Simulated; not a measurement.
# Bands by layer and vacuum level of bilayer Zn2In2S5

How far below the vacuum do the levels of bilayer Zn2In2S5 lie, and where along the normal do they sit?

Main program and level: unnamed code; DFT, PBEsol, plane-wave PAW, default files, scalar-relativistic, in the first sound run; inputs show where later runs differ.

## 1. Set-up

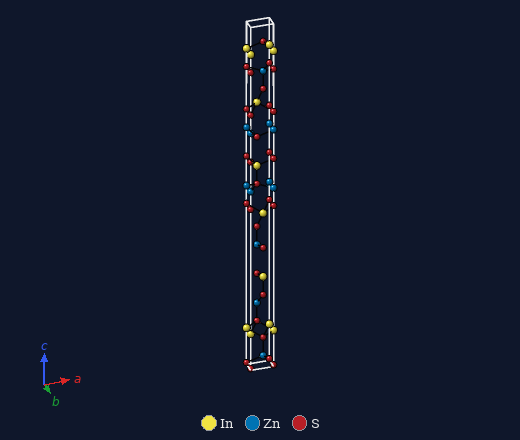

The starting structure, seen from a free direction (indium yellow, zinc blue, sulfur red). This picture shows the conventional cell, with its axes. Bonds to atoms that aren't drawn are left out. Some periodic images of atoms are drawn too.

Structure file:

```cif
data_structure
_symmetry_space_group_name_H-M 'R3m:H'
_symmetry_Int_Tables_number 160
_cell_length_a 3.8500
_cell_length_b 3.8500
_cell_length_c 46.2700
_cell_angle_alpha 90.000
_cell_angle_beta 90.000
_cell_angle_gamma 120.000
_cell_volume 593.95
loop_
_atom_site_label
_atom_site_type_symbol
_atom_site_symmetry_multiplicity
_atom_site_Wyckoff_symbol
_atom_site_fract_x
_atom_site_fract_y
_atom_site_fract_z
_atom_site_occupancy
In1 In 3 a 0.66667 0.33333 0.25433 1
In2 In 3 a 0.00000 0.00000 0.10600 1
Zn1 Zn 3 a 0.33333 0.66667 0.18767 1
Zn2 Zn 3 a 0.66667 0.33333 0.02433 1
S1 S 3 a 0.66667 0.33333 0.20133 1
S2 S 3 a 0.00000 0.00000 0.00500 1
S3 S 3 a 0.66667 0.33333 0.07733 1
S4 S 3 a 0.33333 0.66667 0.13567 1
S5 S 3 a 0.33333 0.66667 0.27367 1
```

## 2. The crystal that the slab is cut from

The crystal itself, as given and without relaxation, is the reference for what the surface changes.

Input file input.yaml:

```yaml
crystal:
  lattice:
    - [1.925, 1.1113992682, 15.4233333333]
    - [-1.925, 1.1113992682, 15.4233333333]
    - [0.0, -2.2227985364, 15.4233333333]
  atoms:
    - { symbol: In, position: [0.079, 0.079, 0.079] }
    - { symbol: In, position: [0.894, 0.894, 0.894] }
    - { symbol: Zn, position: [0.479, 0.479, 0.479] }
    - { symbol: Zn, position: [0.309, 0.309, 0.309] }
    - { symbol: S, position: [0.132, 0.132, 0.132] }
    - { symbol: S, position: [0.995, 0.995, 0.995] }
    - { symbol: S, position: [0.256, 0.256, 0.256] }
    - { symbol: S, position: [0.531, 0.531, 0.531] }
    - { symbol: S, position: [0.393, 0.393, 0.393] }
kpoints:
  mp_grid: { grid: [8, 8, 8] }
scf:
  occupations: { method: fermi_dirac, width: 0.02 }
  n_extra_bands: 4
hamiltonian:
  xc: pbesol
  pseudopotentials: { kind: paw }
output:
  forces: true
  stress: true
```

Started as:

```bash
$ dft run input.yaml --threads 4 --pin off --max-ram 14336MiB --backend cpu --events-out ev --progress --plain --runs-dir out
```

Numbers of over 12 decimals in the logs are rounded to 6 here.

The program printed:

```text
basis.fft_grid_basis auto: the FFT boxes are laid along the combinations [[1, 0, -1], [0, 1, -1], [0, 0, 1]] of the cell's own vectors, 3.850, 3.850 and 15.583 Å long. The dense box has 27×27×108 points. Along the cell's own vectors, as sized, it would have 108×108×108, 16.00 times as many. Of the 6 symmetry operations that the crystal satisfies within crystal.symmetry.tolerance (time reversal apart; of a slab, those [...]
scf.n_extra_bands = 4 over 40 filled bands (N_el = 80.0): the run solves 44 bands
Engine: dft, aarch64-unknown-linux-gnu
Pseudopotentials: kind: paw
Pseudopotential: In, paw, valence charge 13, recommended cutoff 420 eV (normal), In.paw
Pseudopotential: Zn, paw, valence charge 12, recommended cutoff 420 eV (normal), Zn.paw
Pseudopotential: S, paw, valence charge 6, recommended cutoff 420 eV (normal), S.paw
Functional definition: PBEsol
  exchange = pbesol_x
  correlation = pbesol_c
Crystal: 9 atoms, lattice volume = 197.984 Å³
Basis set: ecut = 420 eV, 3879 PW (Γ), FFT grids on a1−a3, a2−a3, a3, exchange–correlation on 54×54×216 points (8 copies of the dense FFT grid, shifted against one another)
Bands: 44, of which v1, the nominal top of the filled ones, is band 40 counted from 1 (39 counted from 0)
Symmetry: 6 space group operations
Space group: R3m (ITA 160), of the structure as read, at distance tolerance 5.8e-5 Å
k-points: 65 of 512 (time reversal used)
Non-local potential: In, projectors of the file, l = 0: 2, l = 1: 2, l = 2: 2, l = 3: 2
Non-local potential: Zn, projectors of the file, l = 0: 2, l = 1: 2, l = 2: 3, l = 3: 1
Non-local potential: S, projectors of the file, l = 0: 2, l = 1: 2, l = 2: 2
PAW form: soft (Blöchl's): semilocal exchange-correlation on the pseudo side does not see the compensation charge
PAW frozen core: In, regenerated for the run's functional, and the local potential with it (the file was generated under x = pbe(κ = 0.804, μ = 0.219515), c = pbe(β = 0.066725))
PAW frozen core: Zn, regenerated for the run's functional, and the local potential with it (the file was generated under x = pbe(κ = 0.804, μ = 0.219515), c = pbe(β = 0.066725))
PAW frozen core: S, regenerated for the run's functional, and the local potential with it (the file was generated under x = pbe(κ = 0.804, μ = 0.219515), c = pbe(β = 0.066725))
PAW one-centre angular grid: In, 590 points (default); XC on 64 Gauss nodes
PAW one-centre angular grid: Zn, 590 points (default); XC on 64 Gauss nodes
PAW one-centre angular grid: S, 110 points (default); XC on 64 Gauss nodes
Initial density: superposition of atomic densities (neutral atoms: chi_scale 0, normalization atom), corrected by the library's trained network
Initial wavefunctions: pseudopotential atomic-orbital guess
Functional: x = pbesol(κ = 0.804, μ = 0.123457), c = pbesol(β = 0.046)
SCF iter   1: F=—  HF=-22042.254130 eV  |F-HF|=—  |Δ(HF+E_count)|=         —  Δρ=5.41e-3  dr2=1.52e-1  ethr=1.77e-3  ⟨swp⟩=7.7  Hψ=12539  notcnv=0
preconditioner: auto → LDOS  [insulator: Δε(μ)=0.248 eV  Ē_g=10.485 eV  σ=0.020 eV  W_gap=0.51  n_scr=52 (ndim 8)  ℏωp=23.6 eV  f_vac=0.033  D(μ)=0.81/eV (n_scr^D=4)  ε∞_Penn≈6.1  β→1.0]
SCF iter   2: F=—  HF=-22042.375312 eV  |F-HF|=—  |Δ(HF+E_count)|=   1.21e-1  Δρ=9.79e-3  dr2=1.60e0  ethr=1.90e-4  ⟨swp⟩=3.2  Hψ=6658  notcnv=0  defer=5  recentre
SCF iter   3: F=—  HF=-22042.220971 eV  |F-HF|=—  |Δ(HF+E_count)|=   1.54e-1  Δρ=2.13e-3  dr2=3.89e-2  ethr=1.90e-4  ⟨swp⟩=3.5  Hψ=6434  notcnv=0  defer=5
SCF iter   4: F=—  HF=-22042.221619 eV  |F-HF|=—  |Δ(HF+E_count)|=   6.48e-4  Δρ=1.71e-3  dr2=8.48e-2  ethr=4.87e-5  ⟨swp⟩=3.0  Hψ=4704  notcnv=0
SCF iter   5: F=—  HF=-22042.212822 eV  |F-HF|=—  |Δ(HF+E_count)|=   8.80e-3  Δρ=6.51e-4  dr2=6.04e-3  ethr=4.87e-5  ⟨swp⟩=3.1  Hψ=3996  notcnv=0
SCF iter   6: F=—  HF=-22042.212260 eV  |F-HF|=—  |Δ(HF+E_count)|=   5.62e-4  Δρ=2.20e-4  dr2=2.37e-4  ethr=7.55e-6  ⟨swp⟩=1.3  Hψ=3336  notcnv=0
SCF iter   7: F=—  HF=-22042.212248 eV  |F-HF|=—  |Δ(HF+E_count)|=   1.24e-5  Δρ=1.23e-4  dr2=2.53e-4  ethr=2.96e-7  ⟨swp⟩=2.1  Hψ=4499  notcnv=0
SCF iter   8: F=—  HF=-22042.212228 eV  |F-HF|=—  |Δ(HF+E_count)|=   2.01e-5  Δρ=3.10e-5  dr2=1.69e-5  ethr=2.96e-7  ⟨swp⟩=1.3  Hψ=2923  notcnv=0
SCF iter   9: F=—  HF=-22042.212321 eV  |F-HF|=—  |Δ(HF+E_count)|=   9.31e-5  Δρ=1.61e-5  dr2=2.59e-6  ethr=2.11e-8  ⟨swp⟩=1.9  Hψ=3126  notcnv=0
SCF iter  10: F=—  HF=-22042.212321 eV  |F-HF|=—  |Δ(HF+E_count)|=   2.79e-7  Δρ=5.25e-6  dr2=1.17e-7  ethr=3.24e-9  ⟨swp⟩=2.1  Hψ=3520  notcnv=0
SCF iter  11: F=-22042.212321 eV  HF=-22042.212321 eV  |F-HF|=5.92e-9  |Δ(HF+E_count)|=   3.97e-9  Δρ=2.23e-6  dr2=9.45e-9  ethr=1.25e-10  ⟨swp⟩=4.0  Hψ=10108  notcnv=0
SCF 1 converged in 11 iterations: F = -22042.212321 eV  dr2 = 9.45e-9
  greatest PAW one-centre occupation: 0.986 electrons in one spin orbital (limit 2), on the In atom at site 1 (counted from 0), in its partial waves of l = 2
SCF converged after 11 iterations
Free energy (F): -22042.212321 eV
Harris-Foulkes:  -22042.212321 eV  (|F-HF|=5.92e-9)
Internal energy: -22042.210915 eV  (E = F + TS)
E sigma→0 (E₀):  -22042.211618 eV
Entropy (-TS):   -0.001405 eV (-0.156 meV/atom)
Fermi energy:    7.343874 eV
--- Per-component energies (eV) ---
  E_band       = -124.055286
  E_kinetic    = 1284.162017
  E_local      = -7533.914745  (includes V_loc(G=0)·N_el)
  E_nonlocal   = 2115.267966
  E_hartree    = 3090.945487
  E_xc         = -1176.832784
  E_vxc        = -739.266200  (∫ρ·V_xc dr)
  E_paw        = -14676.966743  (= ΣΔE_a)
  E_vpaw       = -1432.199192  (= ΣTr[D̂ρ^β])
  E_aug_tail   = -0.000646  (compensation charges beyond the density's cutoff)
  E_ewald      = -5147.247728
  E_core_change = 2.376261  (= ΣΔE_core)
  E_smearing   = -0.001405  (= −TS)
  E_closure    = 0.000000  (closes the sum)
  Σ components = -22042.212321   (vs F -22042.212321, Δ=0.00e0)
--- Forces (eV/Å), atoms counted from 1 ---
  atom   1  In     0.00000000    -0.00000000     0.09766397
  atom   2  In     0.00000000    -0.00000000     0.48878935
  atom   3  Zn     0.00000000     0.00000000     1.48624437
  atom   4  Zn     0.00000000     0.00000000     0.66636957
  atom   5  S      0.00000000    -0.00000000     0.02829330
  atom   6  S      0.00000000    -0.00000000    -0.67706064
  atom   7  S      0.00000000     0.00000000     0.37220277
  atom   8  S      0.00000000    -0.00000000    -1.35398330
  atom   9  S      0.00000000     0.00000000    -1.10851304
  max |Σ_I F_I| component: 6.33e-6 eV/Å
--- Stress (GPa, compression-positive) ---
        1.781254       0.000000       0.000000
        0.000000       1.781254      -0.000000
        0.000000      -0.000000      -1.066974
  P = ⅓ Tr σ = 0.8318 GPa (8.318 kbar)
```

The job ended after 14 s (4 threads of Arm Neoverse V2, shared host; peak memory 0.77 GiB).

This step gave:

* free energy: -22042.2123 eV
* energy at zero smearing: -22042.2116 eV
* smearing term TS: 0.001405 eV
* Fermi energy: 7.344 eV
* symmetry operations: 6
* pressure: 0.8318 GPa

Forces of up to 1.49 eV/Å remain, so this geometry is not at rest at this level.

[end of part 1 of 5]

[Logs are printed without paths, hosts, clocks, repeated set-up lines and the standing remarks that a program may print on its own settings, such as how far it seeks lower states.]

[Hosts, paths, dates, database ids (printed as entryN), source tags and the programs' standing remarks are cut or masked in the printed files.]

[Maps of the electrostatic potential energy from the program leave out the sawtooth potential of an applied field or a dipole correction, so their vacuum need not be flat; work functions include it.]
